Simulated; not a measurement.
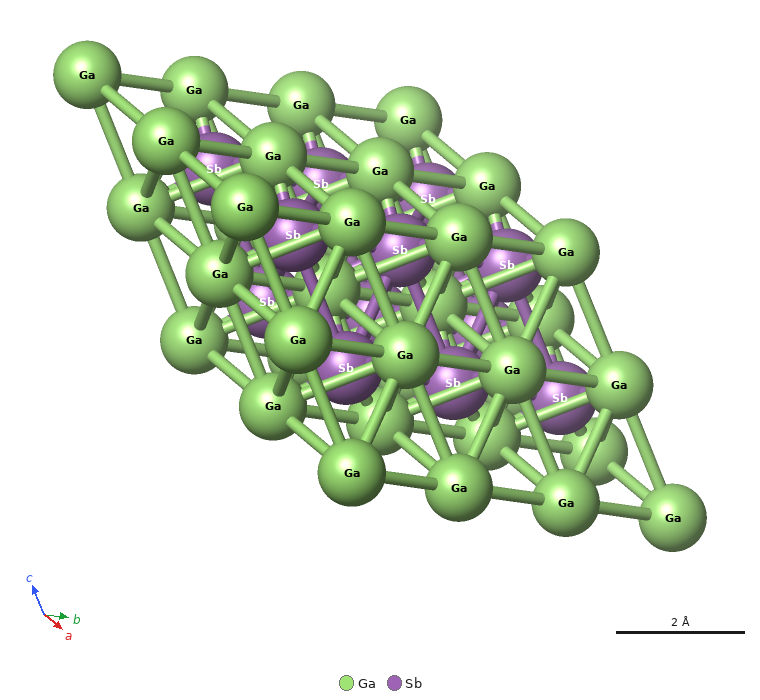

**Figure 1.** The input geometry (ball-and-stick view of the reduced cell, repeated 2 × 3 × 2, seen at an oblique angle).

**Single-point calculation of GaSb**

System: GaSb (2 atoms in the cell).
Method: DFT, PBE, plane waves, PAW, no spin polarisation.

The structure derives from an entry of the Crystallography Open Database. Some settings of this run were made unusual or wrong on purpose.

The input
```yaml
crystal:
  lattice:
    - [0.0, 1.59478761, 1.64411094]
    - [1.59478761, 0.0, 1.64411094]
    - [1.59478761, 1.59478761, 0.0]
  atoms:
    - { symbol: Ga, position: [0.0, 0.0, 0.0] }
    - { symbol: Sb, position: [0.75, 0.75, 0.75] }
basis:
  ecutwfc: 420
kpoints:
  mp_grid: { grid: [16, 16, 16] }
hamiltonian:
  xc: pbe
scf:
  occupations: { method: gaussian, width: 0.15 }
  max_iter: 50
output:
  forces: true
  eigenvalues: true
  stress: true
```

Launch command:
```bash
dft run input.yaml --threads 1 --pin off --max-ram 2560MiB --backend cpu --events-out ev --progress --plain --runs-dir out
```

The program's output
```
Engine: dft, x86_64-unknown-linux-gnu
Pseudopotentials: kind: paw
Pseudopotential: Ga, paw, valence charge 13, recommended cutoff 420 eV (normal), Ga.paw
Pseudopotential: Sb, paw, valence charge 15, recommended cutoff 420 eV (normal), Sb.paw
Functional definition: PBE
  parameter kappa = 0.804
  parameter beta = 0.06672455060314922
  exchange = pbe_x(kappa = kappa, mu = beta*pi^2/3)
  correlation = pbe_c(beta = beta)
Crystal: 2 atoms, lattice volume = 8.363 Å³
Basis set: ecut = 420 eV, 169 PW (Γ), exchange–correlation on 32×32×32 points (8 copies of the dense FFT grid, shifted against one another)
Bands: 18, of which v1, the nominal top of the filled ones, is band 14 counted from 1 (13 counted from 0)
Symmetry: 8 space group operations
Space group: I-4m2 (ITA 119), of the structure as read, at distance tolerance 2.0e-5 Å
k-points: 349 of 4096 (time reversal used)
Non-local potential: Ga, projectors of the file, l = 0: 2, l = 1: 2, l = 2: 3, l = 3: 1
Non-local potential: Sb, projectors of the file, l = 0: 2, l = 1: 2, l = 2: 2, l = 3: 2
PAW form: soft (Blöchl's): semilocal exchange-correlation on the pseudo side does not see the compensation charge
PAW one-centre angular grid: Ga, 590 points (default); XC on 64 Gauss nodes
PAW one-centre angular grid: Sb, 590 points (default); XC on 64 Gauss nodes
Initial density: superposition of atomic densities (neutral atoms: chi_scale 0, normalization atom), corrected by the library's trained network
Initial wavefunctions: pseudopotential atomic-orbital guess
Functional: x = pbe(κ = 0.804, μ = 0.2195149727645171), c = pbe(β = 0.06672455060314922)
SCF iter   1: F=—  HF=-10150.516509 eV  |F-HF|=—  |Δ(HF+E_count)|=         —  Δρ=1.71e0  dr2=1.27e2  ethr=1.77e-3  ⟨swp⟩=18.4  Hψ=73234  notcnv=0  defer=1
preconditioner: auto → none  [metal: Δε(μ)=0.017 eV  Ē_g=48.942 eV  σ=0.150 eV  W_gap=0.06  n_scr=0 (ndim 8)  ℏωp=67.9 eV  f_vac=0.000  D(μ)=0.47/eV (n_scr^D=0)]
SCF iter   2: F=—  HF=-10094.869834 eV  |F-HF|=—  |Δ(HF+E_count)|=    5.56e1  Δρ=4.70e-1  dr2=5.95e0  ethr=1.77e-3  ⟨swp⟩=13.9  Hψ=45786  notcnv=0  defer=87
SCF iter   3: F=—  HF=-10093.483484 eV  |F-HF|=—  |Δ(HF+E_count)|=    1.39e0  Δρ=2.20e-1  dr2=1.45e0  ethr=1.77e-3  ⟨swp⟩=10.6  Hψ=31071  notcnv=0  defer=92
SCF iter   4: F=—  HF=-10093.162081 eV  |F-HF|=—  |Δ(HF+E_count)|=   3.21e-1  Δρ=2.19e-2  dr2=9.90e-3  ethr=1.77e-3  ⟨swp⟩=10.6  Hψ=25441  notcnv=0  defer=160
SCF iter   5: F=—  HF=-10093.170570 eV  |F-HF|=—  |Δ(HF+E_count)|=   8.49e-3  Δρ=4.81e-3  dr2=6.08e-4  ethr=3.53e-5  ⟨swp⟩=5.3  Hψ=23889  notcnv=0  defer=10
SCF iter   6: F=—  HF=-10093.171601 eV  |F-HF|=—  |Δ(HF+E_count)|=   1.03e-3  Δρ=4.82e-4  dr2=1.29e-5  ethr=2.17e-6  ⟨swp⟩=4.7  Hψ=18589  notcnv=0  defer=10
SCF iter   7: F=—  HF=-10093.171626 eV  |F-HF|=—  |Δ(HF+E_count)|=   2.47e-5  Δρ=5.21e-5  dr2=4.85e-8  ethr=3.57e-10  ⟨swp⟩=35.4  Hψ=144065  notcnv=0
SCF iter   8: F=-10093.171626 eV  HF=-10093.171626 eV  |F-HF|=5.76e-9  |Δ(HF+E_count)|=   1.14e-7  Δρ=8.35e-6  dr2=3.27e-9  ethr=1.73e-10  ⟨swp⟩=15.4  Hψ=58160  notcnv=0
SCF 1 converged in 8 iterations: F = -10093.171626 eV  dr2 = 3.27e-9
  greatest PAW one-centre occupation: 1.032 electrons in one spin orbital (limit 2), on the Sb atom at site 1 (counted from 0), in its partial waves of l = 2
```

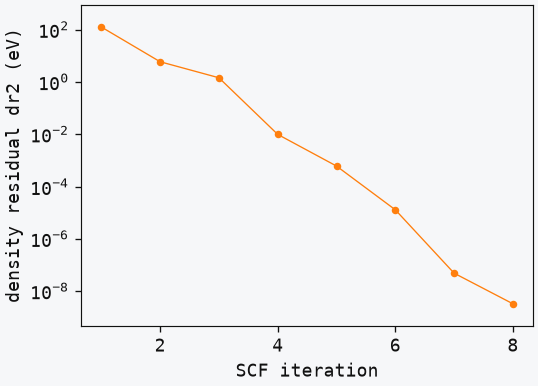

**Figure 2.** Convergence of the self-consistent field: density residual dr2 against the SCF iteration. The residual falls at every step.

```
SCF converged after 8 iterations
Free energy (F): -10093.171626 eV
Harris-Foulkes:  -10093.171626 eV  (|F-HF|=5.76e-9)
Internal energy: -10093.168931 eV  (E = F + TS)
E sigma→0 (E₀):  -10093.170279 eV
Entropy (-TS):   -0.002695 eV (-1.347 meV/atom)
Fermi energy:    73.730083 eV
--- Per-component energies (eV) ---
  E_band       = 1107.512178
  E_kinetic    = 475.982898
  E_local      = -677.143941  (includes V_loc(G=0)·N_el)
  E_nonlocal   = 943.272482
  E_hartree    = 788.760366
  E_xc         = -255.387064
  E_vxc        = -213.678175  (∫ρ·V_xc dr)
  E_paw        = -6632.666833  (= ΣΔE_a)
  E_vpaw       = -998.441673  (= ΣTr[D̂ρ^β])
  E_aug_tail   = -0.000097  (compensation charges beyond the density's cutoff)
  E_ewald      = -4735.986742
  E_smearing   = -0.002695  (= −TS)
  E_closure    = -0.000000  (closes the sum)
  Σ components = -10093.171626   (vs F -10093.171626, Δ=0.00e0)
--- Forces (eV/Å), atoms counted from 1 ---
  atom   1  Ga    -0.00000000     0.00000000    -0.00000000
  atom   2  Sb     0.00000000     0.00000000    -0.00000000
  max |Σ_I F_I| component: 4.44e-16 eV/Å
--- Stress (GPa, compression-positive) ---
     5757.827328       0.000000       0.000000
        0.000000    5757.827328      -0.000000
        0.000000      -0.000000    5993.850511
  P = ⅓ Tr σ = 5836.5017 GPa (58365.017 kbar)
--- Band table (eV; the first three rows and the last of 349) ---
  k-point 0: bands = ["24.6533", "25.3366", "26.7597", "26.8458", "26.8458", "35.0034", "35.3052", "35.3052", "35.6490", "39.7130", "39.8593", "72.4021", "72.9968", "72.9968", "75.5023", "83.7698", "83.7698", "83.9174"]
  k-point 1: bands = ["24.6251", "25.2647", "26.7627", "26.8890", "26.9565", "34.9753", "35.2426", "35.3006", "35.8469", "39.7117", "39.8423", "71.5489", "72.7507", "73.1354", "76.5479", "82.8592", "83.4188", "83.4896"]
  k-point 2: bands = ["24.5737", "25.1260", "26.6417", "27.0958", "27.1960", "34.8666", "35.1727", "35.3110", "36.3997", "39.7005", "39.7864", "69.6265", "73.0888", "73.5421", "76.7523", "82.2209", "82.4958", "82.5199"]
  k-point 348: bands = ["22.8194", "23.4728", "27.3526", "27.3526", "29.2546", "34.6386", "36.2712", "36.6054", "39.2641", "39.2641", "51.8355", "54.4669", "62.0203", "62.0203", "74.8173", "76.9637", "88.5664", "88.5664"]
```

Outcome

```csv
quantity,value
outcome,converged
space group (tolerance 0.01 Å),I-4m2 (119)
electrons treated,28
free energy,−10093.1716 eV
Fermi energy,73.730 eV
gap on the k-point mesh,none (metallic)
pressure,5836.50 GPa
largest force (length of the vector),under 0.001 eV/Å
hardware,"1 thread of Intel Xeon (Granite Rapids), 32 GiB of memory available, shared host"
wall time,10 s
peak memory,0.43 GiB
```

A setting was made wrong on purpose: a lattice far too small (`crystal.lattice`). The atoms are squeezed together and the pressure is enormous. The program still converged, but the numbers can't be taken as results for the intended system.
